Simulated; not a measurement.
# Run report: ZrAu, single-point calculation

The run: single-point calculation of ZrAu (P4/mmm, 2 atoms in the cell). Method and program: DFT LDA, scalar-relativistic, plane waves, PAW, no spin polarisation.

The structure derives from a Materials Project entry. Figures and captions count atoms from 1; the log counts them from 0 in places.

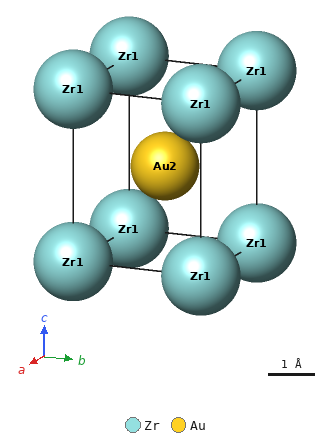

*The structure (spheres-only view of the cell of the calculation, seen slightly off an axis; atoms are numbered from 1 in the order of the input).*

Input:
```yaml
crystal:
  lattice:
    - [3.0711, 0.0, 0.0]
    - [0.0, 3.0711, 0.0]
    - [0.0, 0.0, 3.9327]
  atoms:
    - { symbol: Zr, position: [0.0, 0.0, 0.0] }
    - { symbol: Au, position: [0.5, 0.5, 0.5] }
basis:
  ecutwfc: 420
kpoints:
  mp_grid: { grid: [14, 14, 12] }
hamiltonian:
  xc: lda
  pseudopotentials: { kind: paw }
scf:
  occupations: { method: gaussian, width: 0.15 }
output:
  forces: true
  stress: true
  eigenvalues: true
```

Command:
```bash
dft run input.yaml --threads 1 --pin off --max-ram 2048MiB --backend cpu --events-out ev --progress --plain --runs-dir out
```

Log:
```
Engine: dft, aarch64-unknown-linux-gnu
Pseudopotentials: kind: paw
Pseudopotential: Zr, paw, valence charge 12, recommended cutoff 420 eV (normal), Zr.paw
Pseudopotential: Au, paw, valence charge 19, recommended cutoff 420 eV (normal), Au.paw
Functional definition: SPW92
  exchange = slater_x
  correlation = pw_c
Crystal: 2 atoms, lattice volume = 37.092 Å³
Basis set: ecut = 420 eV, 725 PW (Γ)
Bands: 20, of which v1, the nominal top of the filled ones, is band 16 counted from 1 (15 counted from 0)
Symmetry: 16 space group operations
Space group: P4/mmm (ITA 123), of the structure as read, at distance tolerance 3.3e-5 Å
k-points: 252 of 2352
Non-local potential: Zr, projectors of the file, l = 0: 3, l = 1: 2, l = 2: 2, l = 3: 2
Non-local potential: Au, projectors of the file, l = 0: 3, l = 1: 2, l = 2: 2, l = 3: 1
PAW form: soft (Blöchl's): semilocal exchange-correlation on the pseudo side does not see the compensation charge
PAW frozen core: Zr, regenerated for the run's functional, and the local potential with it (the file was generated under x = pbe(κ = 0.804, μ = 0.2195149727645171), c = pbe(β = 0.06672455060314922))
PAW frozen core: Au, regenerated for the run's functional, and the local potential with it (the file was generated under x = pbe(κ = 0.804, μ = 0.2195149727645171), c = pbe(β = 0.06672455060314922))
PAW one-centre angular grid: Zr, 590 points (default); XC on 64 Gauss nodes
PAW one-centre angular grid: Au, 590 points (default); XC on 64 Gauss nodes
Initial density: superposition of atomic densities (neutral atoms: chi_scale 0, normalization atom), corrected by the library's trained network
Initial wavefunctions: pseudopotential atomic-orbital guess
Functional: x = slater, c = lda
SCF iter   1: F=—  HF=-16943.565152 eV  |F-HF|=—  |Δ(HF+E_count)|=         —  Δρ=7.17e-3  dr2=1.08e-2  ethr=1.77e-3  ⟨swp⟩=4.1  Hψ=19187  notcnv=0
preconditioner: auto → Kerker (q_TF=auto, 2.648 Å⁻¹)  [metal: Δε(μ)=0.006 eV  Ē_g=13.670 eV  σ=0.150 eV  W_gap=0.02  n_scr=14 (ndim 8)  ℏωp=27.9 eV  f_vac=0.000  D(μ)=1.94/eV (n_scr^D=18)]
SCF iter   2: F=—  HF=-16943.563925 eV  |F-HF|=—  |Δ(HF+E_count)|=   1.23e-3  Δρ=3.59e-3  dr2=1.51e-3  ethr=3.47e-5  ⟨swp⟩=1.8  Hψ=8447  notcnv=0
SCF iter   3: F=—  HF=-16943.563660 eV  |F-HF|=—  |Δ(HF+E_count)|=   2.65e-4  Δρ=1.04e-3  dr2=1.55e-4  ethr=4.86e-6  ⟨swp⟩=1.0  Hψ=5020  notcnv=0
SCF iter   4: F=—  HF=-16943.563651 eV  |F-HF|=—  |Δ(HF+E_count)|=   8.88e-6  Δρ=1.58e-4  dr2=8.39e-6  ethr=5.01e-7  ⟨swp⟩=1.4  Hψ=6369  notcnv=0
SCF iter   5: F=—  HF=-16943.563650 eV  |F-HF|=—  |Δ(HF+E_count)|=   1.82e-6  Δρ=3.23e-5  dr2=4.75e-7  ethr=2.71e-8  ⟨swp⟩=2.0  Hψ=6463  notcnv=0
SCF iter   6: F=-16943.563649 eV  HF=-16943.563649 eV  |F-HF|=6.67e-9  |Δ(HF+E_count)|=   7.72e-8  Δρ=5.50e-6  dr2=1.33e-8  ethr=3.23e-10  ⟨swp⟩=4.6  Hψ=18147  notcnv=0
SCF 1 converged in 6 iterations: F = -16943.563649 eV  dr2 = 1.33e-8
  greatest PAW one-centre occupation: 1.003 electrons in one spin orbital (limit 2), on the Au atom at site 1 (counted from 0), in its partial waves of l = 0
```

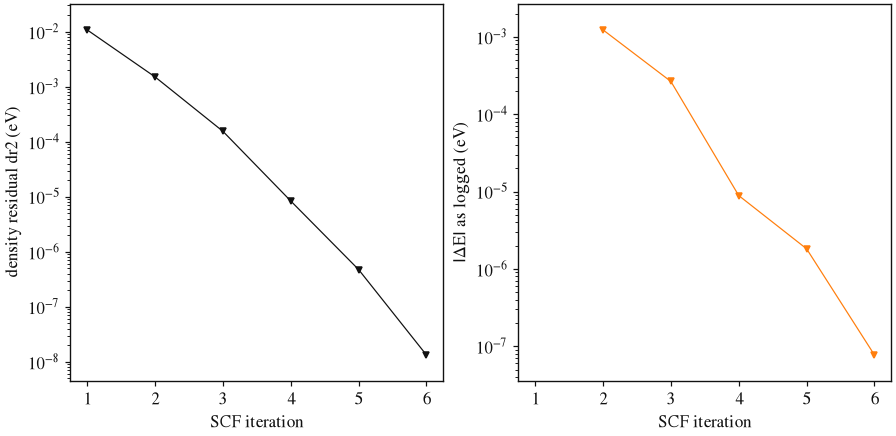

*Convergence of the self-consistent field: density residual dr2 and size of the energy change against the SCF iteration.*

The residual falls at every step.

```
SCF converged after 6 iterations
Free energy (F): -16943.563649 eV
Harris-Foulkes:  -16943.563649 eV  (|F-HF|=6.67e-9)
Internal energy: -16943.541578 eV  (E = F + TS)
E sigma→0 (E₀):  -16943.552614 eV
Entropy (-TS):   -0.022071 eV (-11.036 meV/atom)
Fermi energy:    18.459405 eV
--- Per-component energies (eV) ---
  E_band       = -310.320633
  E_kinetic    = 940.881772
  E_local      = -2525.944722  (includes V_loc(G=0)·N_el)
  E_nonlocal   = 161.975530
  E_hartree    = 1015.193320
  E_xc         = -389.690642
  E_vxc        = -468.896960  (∫ρ·V_xc dr)
  E_paw        = -12270.997764  (= ΣΔE_a)
  E_vpaw       = -448.720973  (= ΣTr[D̂ρ^β])
  E_aug_tail   = 0.001300  (compensation charges beyond the density's cutoff)
  E_ewald      = -3875.853492
  E_core_change = 0.893119  (= ΣΔE_core)
  E_smearing   = -0.022071  (= −TS)
  E_closure    = 0.000000  (closes the sum)
  Σ components = -16943.563649   (vs F -16943.563649, Δ=0.00e0)
--- Forces (eV/Å), atoms counted from 1 ---
  atom   1  Zr     0.00000000    -0.00000000     0.00000000
  atom   2  Au     0.00000000     0.00000000     0.00000000
  max |Σ_I F_I| component: 3.94e-31 eV/Å
--- Stress (GPa, compression-positive) ---
       -1.219819       0.000000       0.000000
        0.000000      -1.219819       0.000000
        0.000000       0.000000       2.110014
  P = ⅓ Tr σ = -0.1099 GPa (-1.099 kbar)
--- Band table (eV; the first three rows and the last of 252) ---
  k-point 0: bands = ["-88.0296", "-39.3502", "-39.2762", "-39.2762", "-30.3446", "-8.5027", "-8.0244", "-8.0244", "9.8828", "11.9885", "12.0047", "13.7566", "13.7566", "14.5455", "17.8567", "18.9371", "21.5532", "22.4495", "22.4495", "23.0859"]
  k-point 1: bands = ["-88.0296", "-39.3504", "-39.2762", "-39.2762", "-30.3440", "-8.5106", "-8.0246", "-8.0246", "9.9739", "12.0240", "12.0403", "13.7721", "13.7721", "14.5500", "17.7991", "18.7573", "21.3731", "22.2452", "22.2452", "23.0665"]
  k-point 2: bands = ["-88.0296", "-39.3510", "-39.2761", "-39.2761", "-30.3426", "-8.5323", "-8.0251", "-8.0251", "10.2362", "12.0781", "12.1938", "13.8153", "13.8153", "14.5624", "17.6429", "18.1986", "21.0154", "21.7712", "21.7712", "23.0140"]
  k-point 251: bands = ["-88.0268", "-39.3426", "-39.3254", "-39.3254", "-30.1838", "-8.6973", "-8.6973", "-8.4112", "12.4969", "13.0547", "13.0547", "14.3126", "15.4907", "15.5107", "16.3388", "16.3388", "20.4072", "21.7724", "24.6418", "26.8908"]
```

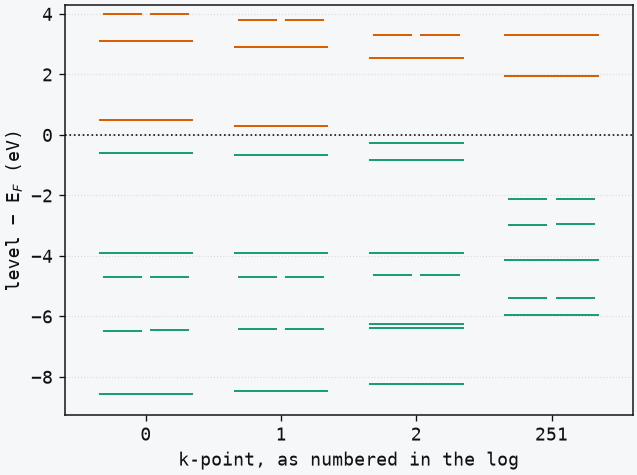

*Kohn–Sham levels near the Fermi level (dotted) at the few k-points that the log prints; levels within 0.02 eV of each other stand side by side.*

The system is metallic on the full mesh.

Summary:

| quantity | value |
| --- | --- |
| outcome | converged |
| space group (tolerance 0.01 Å) | P4/mmm (123) |
| electrons treated | 31 |
| free energy | −16943.5636 eV |
| Fermi energy | 18.459 eV |
| gap on the k-point mesh | none (metallic) |
| pressure | −0.11 GPa |
| largest force (length of the vector) | under 0.001 eV/Å |
| hardware | 1 thread of Arm Neoverse N1, 98 GiB of memory available, shared host |
| wall time | 14 s |
| peak memory | 0.42 GiB |

Notes:

Spin–orbit coupling is left out, which matters for Au.
